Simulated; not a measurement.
# Neighbours in IrAs₃, shell by shell

IrAs₃ in the cubic space group Im3̄; a = 8.512 Å. This is the relaxed structure, by r²SCAN.

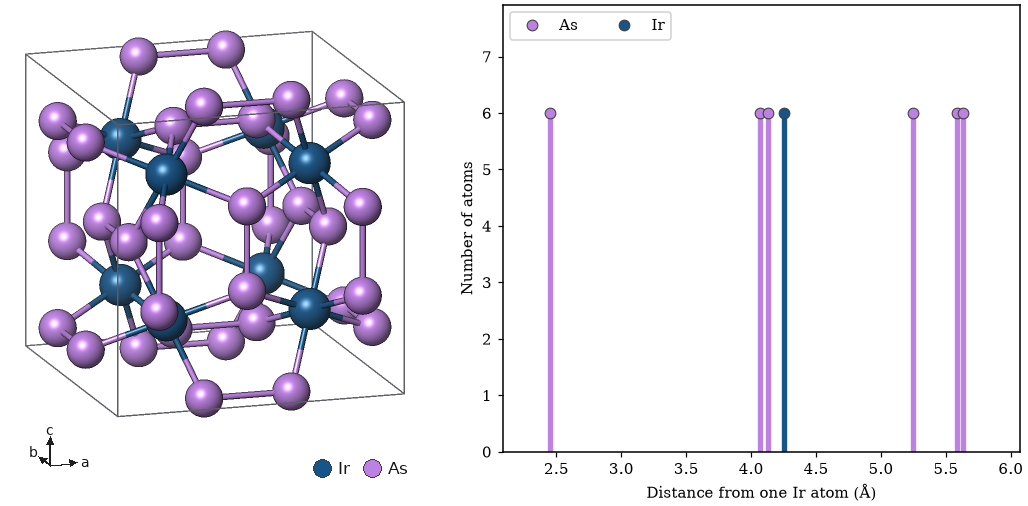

Counting outward from one Ir, the atoms come in shells: 6 As at 2.45 Å, 6 As at 4.07 Å, 6 As at 4.13 Å and 6 Ir at 4.26 Å. A pair distribution function has its peaks at these distances, each broadened by the atoms' motion. The nearest other Ir atoms lie 4.26 Å away, 1.73 times as far as the first shell.

| distance (Å) | element | atoms |
| --- | --- | --- |
| 2.454 | As | 6 |
| 4.066 | As | 6 |
| 4.128 | As | 6 |
| 4.256 | Ir | 6 |
| 5.249 | As | 6 |
| 5.588 | As | 6 |
| 5.634 | As | 6 |

Measured cost: 2 min on 4 threads of Arm Neoverse V2, shared host (cell relaxation, r2SCAN, As3Ir, 16 atoms, k-mesh 7×7×7, cutoff 500 eV).
